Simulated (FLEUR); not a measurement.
# Magnetic state of TiCo3 from several starts

Does TiCo3 prefer parallel or opposed moments?

Program: FLEUR MaX-R8.1. Level of theory: PBE; all-electron FLAPW, Dirac cores, scalar-relativistic bands. Results are calculated unless marked as measured.

## 1. Starting point

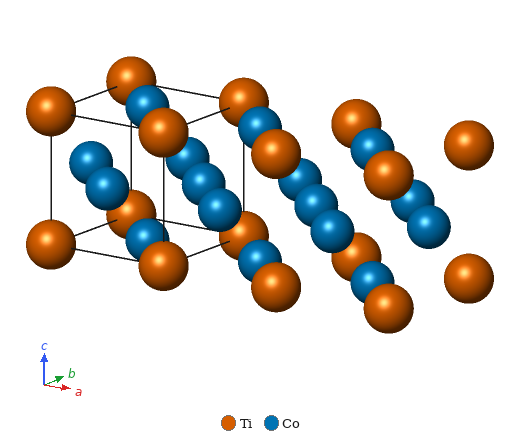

The cell as given, from a free direction (titanium orange, cobalt blue). 3×1×1 cells are drawn. Some periodic images of atoms are drawn too.

Structure file:

```cif
data_structure
_symmetry_space_group_name_H-M 'Pm-3m'
_symmetry_Int_Tables_number 221
_cell_length_a 3.5710
_cell_length_b 3.5710
_cell_length_c 3.5710
_cell_angle_alpha 90.000
_cell_angle_beta 90.000
_cell_angle_gamma 90.000
_cell_volume 45.54
loop_
_atom_site_label
_atom_site_type_symbol
_atom_site_symmetry_multiplicity
_atom_site_Wyckoff_symbol
_atom_site_fract_x
_atom_site_fract_y
_atom_site_fract_z
_atom_site_occupancy
Ti1 Ti 1 a 0.00000 0.00000 0.00000 1
Co1 Co 3 c 0.00000 0.50000 0.50000 1
```

The settings of this session are cheaper than careful work needs (see the inputs), so it shows what such settings give, not the properties of the crystal.

## 2. Start 1: ferro +++

The parallel start comes first: it shows whether parallel moments hold.

inpgen writes inp.xml from crystal.txt; cutoffs, mixing, functional, smearing and local orbitals are then set in the file. The k list default-1 (kpts.xml, not shown) is a Γ-centred 6×6×6 mesh; where the ranks do not divide the number of points, some are split in two of half the weight.

Contents of inp.xml:

```
<?xml version="1.0" encoding="UTF-8" standalone="no"?>
<fleurInput fleurInputVersion="0.39">
   <comment>
      TiCo3
   </comment>
   <calculationSetup>
      <cutoffs Kmax="3.6" Gmax="14.4" GmaxXC="14.4" numbands="0"/>
      <scfLoop itmax="90" minDistance="0.00002" maxIterBroyd="15" imix="Anderson" alpha="0.05" precondParam="0.0" spinf="2.0" sdNocoIR="T"/>
      <coreElectrons ctail="T" frcor="F" kcrel="0" coretail_lmax="0"/>
      <xcFunctional name="pbe" relativisticCorrections="F"/>
      <magnetism jspins="2"/>
      <soc l_soc="F" theta="0.0" phi="0.0" spav="F"/>
      <expertModes spex="0" secvar="F"/>
      <geometryOptimization l_f="F" forcealpha="1.0" forcemix="BFGS" epsdisp="0.00001" epsforce="0.00001"/>
      <ldaU l_linMix="F" mixParam="0.05" spinf="1.0"/>
   </calculationSetup>
   <cell>
      <bzIntegration valenceElectrons="63.0" mode="hist" fermiSmearingEnergy="0.00293995">
         <kPointListSelection listName="default-1"/>
         <xi:include xmlns:xi="http://www.w3.org/2001/XInclude" href="kpts.xml"> </xi:include>
      </bzIntegration>
      <xi:include xmlns:xi="http://www.w3.org/2001/XInclude" href="sym.xml"> </xi:include>
      <bulkLattice scale="1.0">
         <bravaisMatrix>
            <row-1>    6.7482119909465998     0.0000000000000000     0.0000000000000000</row-1>
            <row-2>    0.0000000000000000     6.7482119909465998     0.0000000000000000</row-2>
            <row-3>    0.0000000000000000     0.0000000000000000     6.7482119909465998</row-3>
         </bravaisMatrix>
      </bulkLattice>
   </cell>
   <atomSpecies>
      <species name="Titanium (Ti)" element="Ti" atomicNumber="22">
         <mtSphere radius="2.33" gridPoints="771" logIncrement="0.016"/>
         <atomicCutoffs lmax="8" lnonsphr="6"/>
         <electronConfig flipSpins="F">
            <coreConfig>(1s1/2) (2s1/2) (2p1/2) (2p3/2)</coreConfig>
            <valenceConfig>(3s1/2) (3p1/2) (3p3/2) (4s1/2) (3d3/2) (3d5/2)</valenceConfig>
            <stateOccupation state="(3d3/2)" spinUp="0.400000" spinDown="0.400000"/>
            <stateOccupation state="(3d5/2)" spinUp="0.600000" spinDown="0.600000"/>
         </electronConfig>
         <energyParameters s="4" p="4" d="3" f="4"/>
         <lo type="SCLO" l="0" n="3" eDeriv="0"/>
         <lo type="SCLO" l="1" n="3" eDeriv="0"/>
      </species>
      <species name="Cobalt (Co2.000" element="Co" atomicNumber="27">
         <mtSphere radius="2.33" gridPoints="771" logIncrement="0.016"/>
         <atomicCutoffs lmax="8" lnonsphr="6"/>
         <electronConfig flipSpins="F">
            <coreConfig>(1s1/2) (2s1/2) (2p1/2) (2p3/2)</coreConfig>
            <valenceConfig>(3s1/2) (3p1/2) (3p3/2) (4s1/2) (3d3/2) (3d5/2)</valenceConfig>
            <stateOccupation state="(3d3/2)" spinUp="1.5" spinDown="1.3"/>
            <stateOccupation state="(3d5/2)" spinUp="3.0" spinDown="1.2"/>
         </electronConfig>
         <energyParameters s="4" p="4" d="3" f="4"/>
         <lo type="SCLO" l="0" n="3" eDeriv="0"/>
         <lo type="SCLO" l="1" n="3" eDeriv="0"/>
      </species>
   </atomSpecies>
   <atomGroups>
      <atomGroup species="Titanium (Ti)">
         <relPos label="                   1">.0000000000 .0000000000 .0000000000</relPos>
         <force calculate="T" relaxXYZ="TTT"/>
      </atomGroup>
      <atomGroup species="Cobalt (Co2.000">
         <relPos label="                   2">.0000000000 1.000/2.000 1.000/2.000</relPos>
         <relPos label="                   3">1.000/2.000 .0000000000 1.000/2.000</relPos>
         <relPos label="                   4">1.000/2.000 1.000/2.000 .0000000000</relPos>
         <force calculate="T" relaxXYZ="TTT"/>
      </atomGroup>
   </atomGroups>
   <output dos="F" band="F" slice="F">
      <bandDOS minEnergy="-.5*Htr" maxEnergy="0.5*Htr" sigma="0.015" storeEVData="T"/>
      <plotting iplot="0" polar="F">
         <plot TwoD="T" vec1="  1.0  0.0  0.0" vec2="  0.0  1.0  0.0" vec3="  0.0  0.0  1.0" zero="  0.0  0.0  0.0" file="plot"/>
      </plotting>
      <moessbauerParams electricFieldGradient="F" isomerShift="F" coreHyperfine="F" valenceHyperfine="F"/>
   </output>
</fleurInput>
```

Contents of crystal.txt:

```
TiCo3
&input film=F cartesian=F /
3.57100000000  0.00000000000  0.00000000000
0.00000000000  3.57100000000  0.00000000000
0.00000000000  0.00000000000  3.57100000000
1.8897261246
1.0 1.0 1.0

4
22 0.00000000000  0.00000000000  0.00000000000
27 0.00000000000  0.50000000000  0.50000000000 : 2.000
27 0.50000000000  0.00000000000  0.50000000000 : 2.000
27 0.50000000000  0.50000000000  0.00000000000 : 2.000

&kpt div1=6 div2=6 div3=6 gamma=T /
```

The run is started by

```
> OMP_NUM_THREADS=1 inpgen -f crystal.txt > inpgen.log  # inp.xml is then edited as shown
> OMP_NUM_THREADS=1 mpirun -n 4 fleur_MPI > fleur.log
```

The log of the run:

```text
Welcome to FLEUR        (www.flapw.de)
      MaX-Release 8.1          (www.max-centre.eu)

 ========== k-point set info ==========
 Selected k-point list: default-1
 k-point list type: mesh
 6 x 6 x 6
 Number of k points: 20

 ------------Calculation Setup---------------------------
 Number of MPI-tasks      :            4
 Number of PE/node        :            4
 Number of OMP-threads    :            1
 k-points in parallel     :            4
 pe's per k-point         :            1
 No of k-point loops      :            5
 Eigenvalue solver        :       lapack
 Number of basis functions:          304
 Approximate size of matrices (H+S) per k-point:         0.001 GB
 --------------------------------------------------------
 Iteration:     1   Distance:      25.96577534 me/bohr^3
 Iteration:     2   Distance:      24.18539830 me/bohr^3
 Iteration:     3   Distance:      18.73914101 me/bohr^3
 Iteration:     4   Distance:      12.73686672 me/bohr^3
 Iteration:     5   Distance:      39.05805805 me/bohr^3
 Iteration:     6   Distance:      32.09245263 me/bohr^3
 Iteration:     7   Distance:      15.99284400 me/bohr^3
 Iteration:     8   Distance:       2.39720317 me/bohr^3
 Iteration:     9   Distance:       1.34920753 me/bohr^3
 Iteration:    10   Distance:       1.30195510 me/bohr^3
[... 16 iterations left out ...]
 Iteration:    27   Distance:       0.00244889 me/bohr^3
 Iteration:    28   Distance:       0.00045261 me/bohr^3
 Iteration:    29   Distance:       0.00011676 me/bohr^3
 Iteration:    30   Distance:       0.00011426 me/bohr^3
 Iteration:    31   Distance:       0.00010841 me/bohr^3
 Iteration:    32   Distance:       0.00007378 me/bohr^3
 Iteration:    33   Distance:       0.00002597 me/bohr^3
 Iteration:    34   Distance:       0.00002044 me/bohr^3
 Iteration:    35   Distance:       0.00002080 me/bohr^3
 Iteration:    36   Distance:       0.00000611 me/bohr^3

 ********************************************************************
 Run finished successfully
 Stop message:
   all done
 ********************************************************************

--- out.xml (last complete iteration) ---
<iteration numberForCurrentRun="   36" overallNumber="   36">
         <energyParameters units="Htr">
            <atomicEP atomType="1" spin="1" branch="4s" branchLowest="-1.64" branchHighest="2.49" value="0.2390696471"/>
            <atomicEP atomType="1" spin="1" branch="4p" branchLowest="-0.74" branchHighest="3.00" value="0.3474510305"/>
            <atomicEP atomType="1" spin="1" branch="3d" branchLowest="-9.99" branchHighest="0.68" value="0.3834620119"/>
            <atomicEP atomType="1" spin="1" branch="4f" branchLowest="-9.99" branchHighest="3.31" value="0.6288579244"/>
            <loAtomicEP atomType="1" spin="1" branch="3s" branchLowest="-19.12" branchHighest="-1.64" value="-1.6817173797"/>
            <loAtomicEP atomType="1" spin="1" branch="3p" branchLowest="-15.71" branchHighest="-0.74" value="-0.8110604087"/>
            <atomicEP atomType="2" spin="1" branch="4s" branchLowest="-3.11" branchHighest="1.73" value="0.2329832419"/>
            <atomicEP atomType="2" spin="1" branch="4p" branchLowest="-1.76" branchHighest="2.31" value="0.3689680643"/>
            <atomicEP atomType="2" spin="1" branch="3d" branchLowest="-9.99" branchHighest="0.43" value="0.3145684535"/>
            <atomicEP atomType="2" spin="1" branch="4f" branchLowest="-9.99" branchHighest="3.54" value="0.6855401167"/>
            <loAtomicEP atomType="2" spin="1" branch="3s" branchLowest="-32.38" branchHighest="-3.11" value="-3.1178528004"/>
            <loAtomicEP atomType="2" spin="1" branch="3p" branchLowest="-27.63" branchHighest="-1.76" value="-1.7687315572"/>
            <atomicEP atomType="1" spin="2" branch="4s" branchLowest="-1.66" branchHighest="2.48" value="0.2181301694"/>
            <atomicEP atomType="1" spin="2" branch="4p" branchLowest="-0.75" branchHighest="2.98" value="0.3262761678"/>
            <atomicEP atomType="1" spin="2" branch="3d" branchLowest="-9.99" branchHighest="0.67" value="0.3658505094"/>
            <atomicEP atomType="1" spin="2" branch="4f" branchLowest="-9.99" branchHighest="3.30" value="0.6073890082"/>
            <loAtomicEP atomType="1" spin="2" branch="3s" branchLowest="-19.12" branchHighest="-1.66" value="-1.6937146381"/>
            <loAtomicEP atomType="1" spin="2" branch="3p" branchLowest="-15.71" branchHighest="-0.75" value="-0.8233393702"/>
            <atomicEP atomType="2" spin="2" branch="4s" branchLowest="-3.07" branchHighest="1.76" value="0.2284139477"/>
            <atomicEP atomType="2" spin="2" branch="4p" branchLowest="-1.71" branchHighest="2.34" value="0.3613621465"/>
            <atomicEP atomType="2" spin="2" branch="3d" branchLowest="-9.99" branchHighest="0.47" value="0.3460052271"/>
            <atomicEP atomType="2" spin="2" branch="4f" branchLowest="-9.99" branchHighest="3.57" value="0.6757602124"/>
            <loAtomicEP atomType="2" spin="2" branch="3s" branchLowest="-32.36" branchHighest="-3.07" value="-3.0722024079"/>
            <loAtomicEP atomType="2" spin="2" branch="3p" branchLowest="-27.61" branchHighest="-1.71" value="-1.7242787538"/>
         </energyParameters>
         <bandgap value="0.0282300521" units="eV"/>
         <sumValenceSingleParticleEnergies value="-48.7544720927" units="Htr"/>
         <FermiEnergy value="0.3881320892" units="Htr"/>
         <valenceDensity>
            <mtCharges spin="1">
               <mtCharge atomType="1" total="5.0301198" s="1.1275630" p="3.0835369" d="0.7936855" f="0.0195512"/>
               <mtCharge atomType="2" total="8.6461492" s="1.2408736" p="3.2225782" d="4.1636915" f="0.0141831"/>
            </mtCharges>
            <mtCharges spin="2">
               <mtCharge atomType="1" total="5.3965905" s="1.1343548" p="3.1090365" d="1.1278203" f="0.0198550"/>
               <mtCharge atomType="2" total="7.6179006" s="1.2434232" p="3.2414689" d="3.1134289" f="0.0147353"/>
            </mtCharges>
            <spinDependentCharge spin="1" total="32.7783533" interstitial="1.8097859" mtSpheres="30.9685674"/>
            <spinDependentCharge spin="2" total="30.2216467" interstitial="1.9713544" mtSpheres="28.2502923"/>
            <totalCharge value="63.0000000000"/>
         </valenceDensity>
         <coreStates atomType="     1" atomicNumber=" 22" spin="1" kinEnergy="    396.6096874756" eigValSum="   -244.5226280903" lostElectrons=" 0.000000">
            <state n="1" l="0" j="0.5" energy="-178.2765756758" weight="1.0000000000"/>
            <state n="2" l="0" j="0.5" energy="-19.1163386164" weight="1.0000000000"/>
            <state n="2" l="1" j="0.5" energy="-15.8512978419" weight="1.0000000000"/>
            <state n="2" l="1" j="1.5" energy="-15.6392079781" weight="2.0000000000"/>
         </coreStates>
         <coreStates atomType="     1" atomicNumber=" 22" spin="2" kinEnergy="    396.5716493181" eigValSum="   -244.5346454928" lostElectrons=" 0.000000">
            <state n="1" l="0" j="0.5" energy="-178.2767334980" weight="1.0000000000"/>
            <state n="2" l="0" j="0.5" energy="-19.1198080023" weight="1.0000000000"/>
            <state n="2" l="1" j="0.5" energy="-15.8540578032" weight="1.0000000000"/>
            <state n="2" l="1" j="1.5" energy="-15.6420230946" weight="2.0000000000"/>
         </coreStates>
         <coreStates atomType="     2" atomicNumber=" 27" spin="1" kinEnergy="    624.8234168213" eigValSum="   -393.5954829010" lostElectrons=" 0.000000">
            <state n="1" l="0" j="0.5" energy="-278.3178096197" weight="1.0000000000"/>
            <state n="2" l="0" j="0.5" energy="-32.3766525796" weight="1.0000000000"/>
            <state n="2" l="1" j="0.5" energy="-27.9966908665" weight="1.0000000000"/>
            <state n="2" l="1" j="1.5" energy="-27.4521649176" weight="2.0000000000"/>
         </coreStates>
         <coreStates atomType="     2" atomicNumber=" 27" spin="2" kinEnergy="    625.0399353289" eigValSum="   -393.5252168874" lostElectrons=" 0.000000">
            <state n="1" l="0" j="0.5" energy="-278.3179608336" weight="1.0000000000"/>
            <state n="2" l="0" j="0.5" energy="-32.3550425942" weight="1.0000000000"/>
            <state n="2" l="1" j="0.5" energy="-27.9807582437" weight="1.0000000000"/>
            <state n="2" l="1" j="1.5" energy="-27.4357276079" weight="2.0000000000"/>
         </coreStates>
         <allElectronCharges>
            <spinDependentCharge spin="1" total="52.7783533" interstitial="1.8097859" mtSpheres="50.9685674"/>
            <spinDependentCharge spin="2" total="50.2216467" interstitial="1.9713544" mtSpheres="48.2502923"/>
            <totalCharge value="102.9999999989"/>
         </allElectronCharges>
         <magneticMomentsInMTSpheres units="muBohr">
            <globalMagMoment atomType="1" vec="0.00000   0.00000  -0.36647"/>
            <localMagMoment atomType="1" vec="0.00000   0.00000  -0.36647"/>
            <globalMagMoment atomType="2" vec="0.00000   0.00000   1.02825"/>
            <localMagMoment atomType="2" vec="0.00000   0.00000   1.02825"/>
         </magneticMomentsInMTSpheres>
         <moessbauerParams unitsHFF="kG" unitsIS="e/bohr^3" unitsEFG="Htr/bohr^2">
         </moessbauerParams>
         <totalEnergy value="    -5034.2813433792" units="Htr">
            <sumOfEigenvalues value="    -2899.1738450410">
               <coreElectrons value="-2850.4193729482"/>
               <valenceElectrons value="-48.7544720927"/>
            </sumOfEigenvalues>
            <densityCoulombPotentialIntegral value="-7716.4930527741"/>
            <densityEffectivePotentialIntegral value="-8003.8167568219"/>
            <chargeDenXCDenIntegral value="-221.3519655763"/>
            <FockExchangeEnergyValence value="0.0000000000"/>
            <FockExchangeEnergyCore value="0.0000000000"/>
            <atomTypeDependentContributions atomType="1">
               <electronNucleiInteractionDifferentMTs value="1011.3615153198"/>
               <MadelungTerm value="-10.7032555731"/>
            </atomTypeDependentContributions>
            <atomTypeDependentContributions atomType="2">
               <electronNucleiInteractionDifferentMTs value="5009.4071973871"/>
               <MadelungTerm value="-27.8537949168"/>
            </atomTypeDependentContributions>
            <tkbTimesEntropy value="0.0034940730"/>
            <freeEnergy value="-5034.2848374521"/>
            <extrapolationTo0K value="-5034.2830904157"/>
         </totalEnergy>
         <densityConvergence units="me/bohr^3">
            <chargeDensity spin="1" distance="0.0000046680"/>
            <chargeDensity spin="2" distance="0.0000033446"/>
            <overallChargeDensity distance="0.0000053488"/>
            <spinDensity distance="0.0000061108"/>
         </densityConvergence>
      </iteration>
```

The job ended after 37 s (4 MPI ranks of Intel Xeon Platinum 8259CL at 2.50GHz (Skylake/Cascade Lake), shared host; peak memory 0.25 GiB; 2.4 min of CPU time).

Spin moment in the muffin-tin sphere by atom:

| atom | spin moment in the muffin-tin sphere (μB) |
| --- | --- |
| Ti1 | -0.37 |
| Co2 | 1.03 |
| Co3 | 1.03 |
| Co4 | 1.03 |

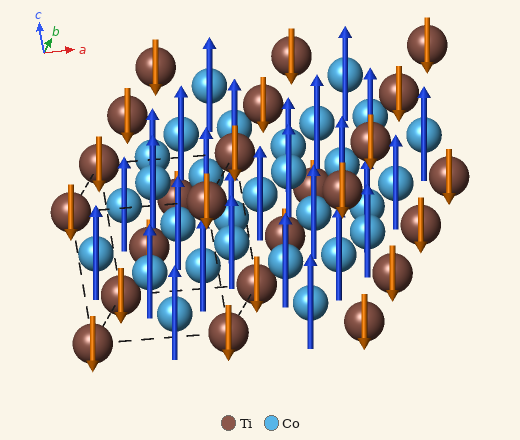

Spin moment in the muffin-tin sphere as arrows, the longest 1.03 μB. Up and down stand for the sign. Arrows give size and sign along the axis of quantisation, drawn up and down the page. Each arrow also spans its atom, so small moments look longer than they are. The two directions have two colours. 2×3×1 cells are drawn. Some periodic images of atoms are drawn too.

Read from the output:

| Item | Value |
| --- | --- |
| free energy | -136989.8692 eV |
| program's band gap on this mesh (in a metal only a level spacing) | 0.02823 eV |
| magnetization | 2.557 μB |
| final state | ferromagnetic, with opposed induced moments |

After 36 cycles the largest moment stands at 1.03 μB.

(Continued in part 2 of 3.)

[Logs and program files are shortened in this print: banners, set-up blocks, solver, clock and traceback lines can be left out without a mark of their own.]

[Logs are printed without paths, hosts, clocks, repeated set-up lines and the standing remarks that a program may print on its own settings, such as how far it seeks lower states.]

[Hosts, paths, dates, database ids (printed as entryN), source tags and the programs' standing remarks are cut or masked in the printed files.]

[Where a cell is said to come from a database of computed structures, the database is the Materials Project.]
